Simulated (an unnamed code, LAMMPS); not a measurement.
# Relaxing glassy 43SiO2-23Al2O3-34BaO (mol %) (109 atoms)

How does glassy 43SiO2-23Al2O3-34BaO (mol %) (109 atoms) relax, and what do bonds, charges and levels look like afterwards?

Program: the unnamed code. Level of theory: Kohn-Sham DFT, PBE, PAW (set soft_2), plane waves. Results are calculated unless marked as measured.

**1. The structure**

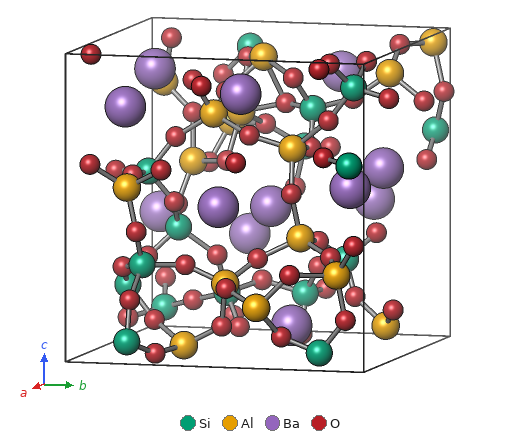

The starting structure, seen slightly off an axis (silicon teal, aluminium orange, barium purple, oxygen red). Bonds to atoms that aren't drawn are left out. Some periodic images of atoms are drawn too.

The cell holds 109 atoms: 15 Si, 16 Al, 12 Ba and 66 O. Cell: a = 11.621 Å, b = 11.621 Å, c = 11.621 Å, α = 90.0°, β = 90.0°, γ = 90.0°. 109 atoms (15 Si, 16 Al, 12 Ba, 66 O) placed at random at 3.69 g/cm³, melted at 4000 K for 10 ps at fixed volume with the Morse and Coulomb pair potential with partial charges (Pedone, Malavasi, Menziani, Cormack and Segre, J. Phys. Chem. B 110, 11780 (2006)). Quenched from 4000 K to 300 K at 50 K/ps and fixed volume, held 10 ps at zero pressure.

Limits known from the start: The quench rate of 50 K/ps is many orders above laboratory rates, so the cell is likely richer in defects and strain than a real sample. The network of bonds at the start is that of the classical potential that made the cell. The Brillouin zone is sampled at Γ only, in a cell whose shortest periodic width is 12 Å. Spin–orbit coupling is left out, which matters for the levels of the heavy elements.

**2. The classical run that made the cell**

A classical potential makes the cell.

This step: classical MD, Morse and Coulomb pair potential with partial charges (Pedone, Malavasi, Menziani, Cormack and Segre, J. Phys. Chem. B 110, 11780 (2006)) (LAMMPS 22 Jul 2025 - Update 4).

in.lmp

```
# melt-quench of Si15Al16Ba12O66
units metal
atom_style charge
boundary p p p
region box block 0 11.7018 0 11.7018 0 11.7018
create_box 4 box
mass 1 28.0850   # Si
mass 2 26.9815   # Al
mass 3 137.3270   # Ba
mass 4 15.9990   # O
create_atoms 1 random 15 815639 NULL overlap 1.5 maxtry 2000
create_atoms 2 random 16 815646 NULL overlap 1.5 maxtry 2000
create_atoms 3 random 12 815653 NULL overlap 1.5 maxtry 2000
create_atoms 4 random 66 815660 NULL overlap 1.5 maxtry 2000
pair_style hybrid/overlay pedone 5.5 coul/long 8.0
pair_coeff * * coul/long
pair_coeff 1 4 pedone 0.340554 2.006700 2.100000 1   # Si-O
pair_coeff 2 4 pedone 0.361581 1.900442 2.164818 0.9   # Al-O
pair_coeff 3 4 pedone 0.065011 1.547596 3.393410 5   # Ba-O
pair_coeff 4 4 pedone 0.042395 1.379316 3.618701 22   # O-O
set type 1 charge 2.4
set type 2 charge 1.8
set type 3 charge 1.2
set type 4 charge -1.2
kspace_style pppm 1.0e-4
neigh_modify delay 0 every 1 check yes
thermo_style custom step time temp pe press density
thermo_modify norm yes
timestep 0.002
thermo 100
min_style cg
minimize 1e-4 1e-4 200 2000
reset_timestep 0
velocity all create 4000 815640 mom yes dist gaussian
# [... 11 lines left out ...]
fix md all nvt temp 4000 300 0.2
run 37000 post no
unfix md
thermo 1666
fix md all npt temp 300 300 0.2 iso 0 0 2
run 5000 post no
unfix md
write_dump all custom glass.dump id type xs ys zs modify sort id
```

Command:

```sh
$ lmp -in in.lmp -log none -nocite
```

Numbers of over 12 decimals in the logs are rounded to 6 here.

What it wrote:

```text
LAMMPS (22 Jul 2025 - Update 4)
Created orthogonal box = (0 0 0) to (11.7018 11.7018 11.7018)
Created 15 atoms
Created 16 atoms
Created 12 atoms
Created 66 atoms
PPPM initialization ...
  G vector (1/distance) = 0.37572295
  grid = 12 12 12
  estimated relative force accuracy = 7.1138338e-05
   Step          Time           Temp          PotEng         Press         Density
         0   0              0              2.5639196      854217.57      3.6859973
        90   0.18           0             -13.597913     -23591.486      3.6859973
Loop on 1 MPI rank(s) for 90 steps with 109 atoms
Minimization stats:
  Stopping criterion = energy tolerance
  Energy initial, next-to-last, final =
      2.56391963302369  -13.5965602128589  -13.5979133218108
  Force two-norm initial, final = 355.09924 2.3009796
  Iterations, force evaluations = 90 112
   Step          Time           Temp          PotEng         Press         Density
[... 7 lines left out ...]
      2499   4.998          3357.1006     -13.09224       52589.442      3.6859973
      3332   6.664          3467.9052     -13.219178      57082.782      3.6859973
      4165   8.33           3573.1403     -13.019499      41617.72       3.6859973
      4998   9.996          3930.396      -13.081937      38727.367      3.6859973
      5831   11.662         3541.1536     -13.092708      65946.907      3.6859973
[... 1 line left out ...]
Loop on 1 MPI rank(s) for 5000 steps with 109 atoms
   Step          Time           Temp          PotEng         Press         Density
[... 12 lines left out ...]
Loop on 1 MPI rank(s) for 37000 steps with 109 atoms
   Step          Time           Temp          PotEng         Press         Density
[... 1 line left out ...]
     43316   86.632         306.79794     -13.748083     -1138.8329      3.7826281
     44982   89.964         295.7401      -13.740317      9841.1072      3.7946092
     46648   93.296         314.81402     -13.742933      4908.0439      3.8060841
     48000   96             337.6858      -13.738763     -2155.6655      3.7629823
Loop on 1 MPI rank(s) for 5000 steps with 109 atoms
```

Hardware: 1 thread of Intel Xeon at 2.80GHz (Skylake/Cascade Lake), shared host.

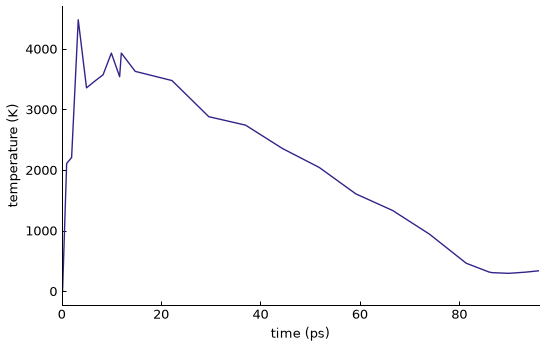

Temperature against time.

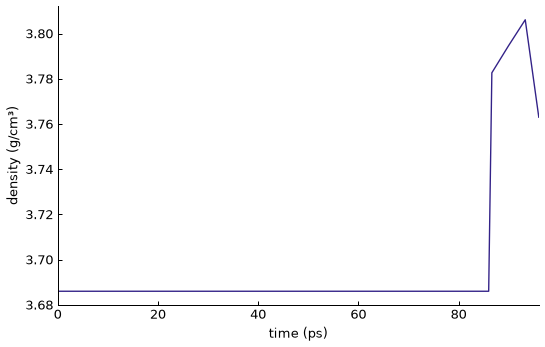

Density, plotted against time.

**3. Single point at the start**

A single point comes first, to see the forces before anything moves.

input.yaml

```yaml
crystal:
  lattice:
    - [11.62145, 0.0, 0.0]
    - [0.0, 11.62145, 0.0]
    - [0.0, 0.0, 11.62145]
  atoms:
    - { symbol: Si, position: [0.78288, 0.19385, 0.29656] }
    - { symbol: Si, position: [0.80207, 0.79395, 0.03293] }
    - { symbol: Si, position: [0.21759, 0.10452, 0.0902] }
    - { symbol: Si, position: [0.59002, 0.84745, 0.87033] }
    - { symbol: Si, position: [0.57255, 0.0851, 0.20437] }
    - { symbol: Si, position: [0.40856, 0.20743, 0.37557] }
    - { symbol: Si, position: [0.92188, 0.18265, 0.06225] }
    - { symbol: Si, position: [0.35328, 0.64206, 0.76818] }
    - { symbol: Si, position: [0.18366, 0.567, 0.14627] }
    - { symbol: Si, position: [0.33813, 0.74704, 0.28131] }
    - { symbol: Si, position: [0.56179, 0.15097, 0.57276] }
    - { symbol: Si, position: [0.04578, 0.52435, 0.60634] }
    - { symbol: Si, position: [0.32264, 0.34477, 0.15794] }
    - { symbol: Si, position: [0.05054, 0.34399, 0.92476] }
    - { symbol: Si, position: [0.99838, 0.95017, 0.66775] }
    - { symbol: Al, position: [0.02763, 0.27496, 0.6763] }
    - { symbol: Al, position: [0.01251, 0.94706, 0.95351] }
    - { symbol: Al, position: [0.65598, 0.29725, 0.02409] }
    - { symbol: Al, position: [0.56772, 0.63622, 0.66245] }
    - { symbol: Al, position: [0.3215, 0.46711, 0.92698] }
    - { symbol: Al, position: [0.79654, 0.84982, 0.28551] }
    - { symbol: Al, position: [0.16496, 0.08799, 0.81496] }
    - { symbol: Al, position: [0.84672, 0.16157, 0.55353] }
    - { symbol: Al, position: [0.90642, 0.61229, 0.18512] }
    - { symbol: Al, position: [0.427, 0.90764, 0.08113] }
    - { symbol: Al, position: [0.26705, 0.87543, 0.88101] }
    - { symbol: Al, position: [0.23471, 0.20641, 0.56916] }
    - { symbol: Al, position: [0.70732, 0.45076, 0.23486] }
    - { symbol: Al, position: [0.53344, 0.36114, 0.76367] }
    - { symbol: Al, position: [0.59252, 0.66982, 0.37675] }
    - { symbol: Al, position: [0.24942, 0.37107, 0.73788] }
    - { symbol: Ba, position: [0.78666, 0.13873, 0.8079] }
    - { symbol: Ba, position: [0.0528, 0.65094, 0.85383] }
    - { symbol: Ba, position: [0.07304, 0.04856, 0.38122] }
    - { symbol: Ba, position: [0.33999, 0.87456, 0.58149] }
    - { symbol: Ba, position: [0.03651, 0.75564, 0.44118] }
    - { symbol: Ba, position: [0.7805, 0.44893, 0.49155] }
    - { symbol: Ba, position: [0.35366, 0.501, 0.44659] }
    - { symbol: Ba, position: [0.52654, 0.6209, 0.08407] }
    - { symbol: Ba, position: [0.71544, 0.87263, 0.56007] }
    - { symbol: Ba, position: [0.03651, 0.33822, 0.31493] }
    - { symbol: Ba, position: [0.44236, 0.13811, 0.89104] }
    - { symbol: Ba, position: [0.76557, 0.51959, 0.85935] }
    - { symbol: O, position: [0.38942, 0.40572, 0.05616] }
    - { symbol: O, position: [0.46342, 0.11983, 0.28499] }
    - { symbol: O, position: [0.85531, 0.19512, 0.4118] }
    - { symbol: O, position: [0.51068, 0.22255, 0.47024] }
    - { symbol: O, position: [0.68305, 0.79374, 0.95622] }
    - { symbol: O, position: [0.89351, 0.72061, 0.29282] }
    - { symbol: O, position: [0.12332, 0.08053, 0.17523] }
    - { symbol: O, position: [0.46174, 0.85369, 0.94136] }
    - { symbol: O, position: [0.62175, 0.5345, 0.30918] }
    - { symbol: O, position: [0.03986, 0.4918, 0.47184] }
    - { symbol: O, position: [0.80226, 0.24339, 0.01299] }
    - { symbol: O, position: [0.58892, 0.7621, 0.76053] }
    - { symbol: O, position: [0.09868, 0.40938, 0.68124] }
    - { symbol: O, position: [0.37932, 0.32843, 0.28575] }
    - { symbol: O, position: [0.05008, 0.99373, 0.8001] }
    - { symbol: O, position: [0.84959, 0.4942, 0.23739] }
    - { symbol: O, position: [0.2735, 0.528, 0.77373] }
    - { symbol: O, position: [0.62524, 0.64869, 0.52303] }
    - { symbol: O, position: [0.43327, 0.59915, 0.8757] }
    - { symbol: O, position: [0.91198, 0.05628, 0.63247] }
    - { symbol: O, position: [0.25781, 0.6332, 0.24446] }
    - { symbol: O, position: [0.39189, 0.36222, 0.81946] }
    - { symbol: O, position: [0.21123, 0.43043, 0.18839] }
    - { symbol: O, position: [0.69976, 0.13768, 0.57653] }
    - { symbol: O, position: [0.58474, 0.17735, 0.09481] }
    - { symbol: O, position: [0.30377, 0.33948, 0.58378] }
    - { symbol: O, position: [0.53756, 0.23545, 0.68517] }
    - { symbol: O, position: [0.05013, 0.5971, 0.14736] }
    - { symbol: O, position: [0.88297, 0.28638, 0.61867] }
    - { symbol: O, position: [0.1786, 0.11659, 0.9597] }
    - { symbol: O, position: [0.23759, 0.57249, 0.02096] }
    - { symbol: O, position: [0.01846, 0.24404, 0.8271] }
    - { symbol: O, position: [0.41575, 0.65345, 0.65035] }
    - { symbol: O, position: [0.92857, 0.84422, 0.6828] }
    - { symbol: O, position: [0.10235, 0.95089, 0.58387] }
    [... 25 atom lines left out ...]
    - { symbol: O, position: [0.08669, 0.21651, 0.54956] }
    - { symbol: O, position: [0.97411, 0.44775, 0.90712] }
    - { symbol: O, position: [0.28277, 0.21972, 0.12478] }
    - { symbol: O, position: [0.25804, 0.82757, 0.36044] }
    - { symbol: O, position: [0.5094, 0.02587, 0.56546] }
    - { symbol: O, position: [0.18282, 0.37455, 0.90745] }
kpoints:
  mp_grid: { grid: [1, 1, 1] }
hamiltonian:
  xc: pbe
scf:
  occupations: { method: fixed }
output:
  forces: true
  stress: true
  populations: true
  dos:
    method: { smearing: { sigma: 0.15 } }
    de: 0.1
    projected: { site_lists: { Al: [Al], Ba: [Ba], O: [O], Si: [Si] } }
  eigenvalues: true
```

Command:

```sh
$ dft run input.yaml --threads 4 --pin off --max-ram 8192MiB --backend cpu --events-out ev --progress --plain --runs-dir out
```

What it wrote:

```text
Engine: dft, x86_64-unknown-linux-gnu
Pseudopotentials: kind: paw
Pseudopotential: Si, paw, valence charge 4, recommended cutoff 420 eV (normal), Si.paw
Pseudopotential: Al, paw, valence charge 3, recommended cutoff 420 eV (normal), Al.paw
Pseudopotential: Ba, paw, valence charge 10, recommended cutoff 420 eV (normal), Ba.paw
Pseudopotential: O, paw, valence charge 6, recommended cutoff 420 eV (normal), O.paw
[... 5 lines on functional and potentials left out ...]
Crystal: 109 atoms, lattice volume = 1569.571 Å³
Basis set: ecut = 420 eV, 30839 PW (Γ), exchange–correlation on 160×160×160 points (8 copies of the dense FFT grid, shifted against one another)
Bands: 421, of which v1, the nominal top of the filled ones, is band 312 counted from 1 (311 counted from 0)
Symmetry: 1 space group operations
Space group: P1 (ITA 1), of the structure as read, at distance tolerance 1.2e-4 Å
k-points: 1
[... 9 lines on functional and potentials left out ...]
Initial density: superposition of atomic densities (neutral atoms: chi_scale 0, normalization atom), corrected by the library's trained network
Initial wavefunctions: pseudopotential atomic-orbital guess
Functional: x = pbe(κ = 0.804, μ = 0.219515), c = pbe(β = 0.066725)
SCF iter   1: F=—  HF=-127122.059984 eV  |F-HF|=—  |Δ(HF+E_count)|=         —  Δρ=2.17e-3  dr2=9.89e-2  ethr=1.77e-3  ⟨swp⟩=5.0  Hψ=1594  notcnv=0  defer=104
preconditioner: auto → Resta (q_TF=auto, 2.340 Å⁻¹)  ε∞=3.5  [insulator: Δε(μ)=3.176 eV  Ē_g=14.409 eV  n_scr=340 (ndim 8)  ℏωp=23.0 eV  f_vac=0.072  ε∞_Penn≈3.5]
SCF iter   2: F=—  HF=-127122.052715 eV  |F-HF|=—  |Δ(HF+E_count)|=   7.27e-3  Δρ=1.21e-3  dr2=2.38e-2  ethr=1.59e-5  ⟨swp⟩=2.0  Hψ=791  notcnv=0  defer=107
SCF iter   3: F=—  HF=-127122.055819 eV  |F-HF|=—  |Δ(HF+E_count)|=   3.10e-3  Δρ=5.28e-4  dr2=6.97e-3  ethr=3.82e-6  ⟨swp⟩=2.0  Hψ=557  notcnv=0  defer=107
SCF iter   4: F=—  HF=-127122.056469 eV  |F-HF|=—  |Δ(HF+E_count)|=   6.50e-4  Δρ=1.81e-4  dr2=5.88e-4  ethr=1.12e-6  ⟨swp⟩=2.0  Hψ=557  notcnv=0  defer=107
SCF iter   5: F=—  HF=-127122.056568 eV  |F-HF|=—  |Δ(HF+E_count)|=   9.87e-5  Δρ=1.23e-4  dr2=2.14e-4  ethr=9.43e-8  ⟨swp⟩=2.0  Hψ=617  notcnv=0  defer=107
SCF iter   6: F=—  HF=-127122.056596 eV  |F-HF|=—  |Δ(HF+E_count)|=   2.83e-5  Δρ=3.12e-5  dr2=1.76e-5  ethr=3.43e-8  ⟨swp⟩=2.0  Hψ=557  notcnv=0  defer=103
SCF iter   7: F=—  HF=-127122.056420 eV  |F-HF|=—  |Δ(HF+E_count)|=   1.76e-4  Δρ=1.68e-5  dr2=3.94e-6  ethr=2.82e-9  ⟨swp⟩=3.0  Hψ=619  notcnv=0  defer=103
SCF iter   8: F=—  HF=-127122.056421 eV  |F-HF|=—  |Δ(HF+E_count)|=   1.44e-6  Δρ=7.48e-6  dr2=8.90e-7  ethr=6.32e-10  ⟨swp⟩=2.0  Hψ=588  notcnv=0  defer=103
SCF iter   9: F=—  HF=-127122.056422 eV  |F-HF|=—  |Δ(HF+E_count)|=   5.26e-7  Δρ=2.45e-6  dr2=1.05e-7  ethr=1.43e-10  ⟨swp⟩=2.0  Hψ=567  notcnv=0  defer=103
SCF iter  10: F=-127122.056422 eV  HF=-127122.056422 eV  |F-HF|=1.40e-9  |Δ(HF+E_count)|=   7.01e-8  Δρ=1.34e-6  dr2=2.58e-8  ethr=1.60e-11  ⟨swp⟩=22.0  Hψ=3398  notcnv=0
SCF 1 converged in 10 iterations: F = -127122.056422 eV  dr2 = 2.58e-8
  greatest PAW one-centre occupation: 0.955 electrons in one spin orbital (limit 2), on the Ba atom at site 31 (counted from 0), in its partial waves of l = 0
SCF converged after 10 iterations
Free energy (F): -127122.056422 eV
Harris-Foulkes:  -127122.056422 eV  (|F-HF|=1.40e-9)
Internal energy: -127122.056422 eV  (E = F + TS)
E sigma→0 (E₀):  -127122.056422 eV
Fermi energy:    5.802571 eV
--- Per-component energies (eV) ---
  E_band       = -1627.608985
  E_kinetic    = 14908.503560
  E_local      = -35566.382727  (includes V_loc(G=0)·N_el)
  E_nonlocal   = 4388.813721
  E_hartree    = 13355.250507
  E_xc         = -8441.370076
  E_vxc        = -9124.188524  (∫ρ·V_xc dr)
  E_paw        = -88368.557455  (= ΣΔE_a)
  E_vpaw       = -2945.021415  (= ΣTr[D̂ρ^β])
  E_aug_tail   = 0.167312  (compensation charges beyond the density's cutoff)
  E_ewald      = -27398.481264
  E_smearing   = -0.000000  (= −TS)
  E_closure    = -0.000000  (closes the sum)
  Σ components = -127122.056422   (vs F -127122.056422, Δ=0.00e0)
--- Forces (eV/Å), atoms counted from 1 ---
  atom   1  Si    -0.22927148     1.53469982    -2.48829694
  atom   2  Si     0.12813667     3.10121501     1.24370739
  atom   3  Si     2.47032940    -1.07904834    -3.00183500
  atom   4  Si    -1.28240824     0.57694124     0.00590620
  atom   5  Si    -1.57047377     2.46425584    -2.56712008
  atom   6  Si     0.85498911     0.39455308    -1.76229814
  atom   7  Si    -1.84970348     2.04625981    -1.12335079
  atom   8  Si    -0.73975193    -2.30436656     3.32016031
  atom   9  Si     0.39365013    -0.72586661    -0.58547598
  atom  10  Si    -3.16331749    -0.16314453     2.67051786
  atom  11  Si     0.46558428    -0.56070056     2.45234389
  atom  12  Si     1.25088282    -0.62893641    -0.35535513
  atom  13  Si    -0.98098433     0.34851487     0.11487380
  atom  14  Si     0.85275915    -3.16456746    -0.47535239
[...]
atom 108  O     -0.92851119    -1.68293511     0.55224918
  atom 109  O      2.91171550     0.25567784    -0.80710124
  max |Σ_I F_I| component: 7.52e-5 eV/Å
--- Stress (GPa, compression-positive) ---
        5.042075       1.490888       0.259418
        1.490883       7.617836      -0.727814
        0.259416      -0.727811       5.249913
  P = ⅓ Tr σ = 5.9699 GPa (59.699 kbar)
--- Band table (eV) ---
  k-point 0: bands = ["-21.3055", "-21.0307", "-20.9408", "-20.9059", [... 405 levels ...], "14.1571", "14.1638", "14.1759", "14.1896", "14.2306", "14.2439", "14.2538", "14.2912", "14.3193", "14.3379", "14.3467", "14.3674"]
--- Löwdin populations: 109 sites ---
  site symbol       q [e]
     0     Si      2.2804
     1     Si      2.3073
     2     Si      2.3025
[...]
108      O      6.8091
  spilling = 0.012828 (of n_electrons = 624.000000)
```

Wall time 10 s (4 threads of AMD EPYC 9R45, shared host); peak memory 2.2 GiB.

In the SCF lines HF is the Harris–Foulkes energy and dr2 the Hartree energy of the density residual, in eV; the loop may stop once dr2 is under the threshold and the program's other checks hold. Hψ counts applications of the Hamiltonian.

Read from the output:

```
free energy                                      : -127122.0564 eV
free energy per atom                             : -1166.2574 eV/atom
SCF cycles                                       : 10
pressure                                         : 5.97 GPa
r.m.s. force component                           : 1.35 eV/Å
longest force                                    : 6.098 eV/Å
Fermi energy                                     : 5.803 eV
gap (highest filled to lowest empty level) : 3.081 eV
spilling of the projection                       : 0.01283
```

The r.m.s. force component of 1.3 eV/Å and the pressure of 6.0 GPa set the starting point.

Neighbours are counted within 2.23 Å (O-Al), 2.12 Å (O-Si), 3.29 Å (O-Ba).

Length of the force by element and coordination:

```
element  coordination  atoms  mean length of the force (eV/Å)  spread  least   most
     Al           all     16                             1.76   0.890  0.713   3.96
     Al             3      1                             1.08       0   1.08   1.08
     Al             4     13                             1.95   0.878  0.851   3.96
     Al             6      2                            0.841   0.128  0.713  0.969
     Ba           all     12                            0.918   0.245  0.480   1.19
     Ba             5      1                            0.970       0  0.970  0.970
     Ba             6      3                            0.928   0.211  0.644   1.15
     Ba             7      3                            0.757   0.242  0.480   1.07
     Ba             8      5                            0.998   0.244  0.524   1.19
      O           all     66                             2.07    1.23  0.313   6.10
      O             2      8                             2.23    1.47  0.313   4.67
      O             3     39                             2.05    1.28  0.317   6.10
      O             4     17                             2.13    1.01  0.542   3.71
      O             5      2                             1.25   0.307  0.940   1.55
     Si           all     15                             2.83    1.14   1.01   4.22
```

(Part 1 of 3 ends here.)

[Logs are printed without paths, hosts, clocks, repeated set-up lines and the standing remarks that a program may print on its own settings, such as how far it seeks lower states.]

[Hosts, paths, dates, database ids (printed as entryN), source tags and the programs' standing remarks are cut or masked in the printed files.]
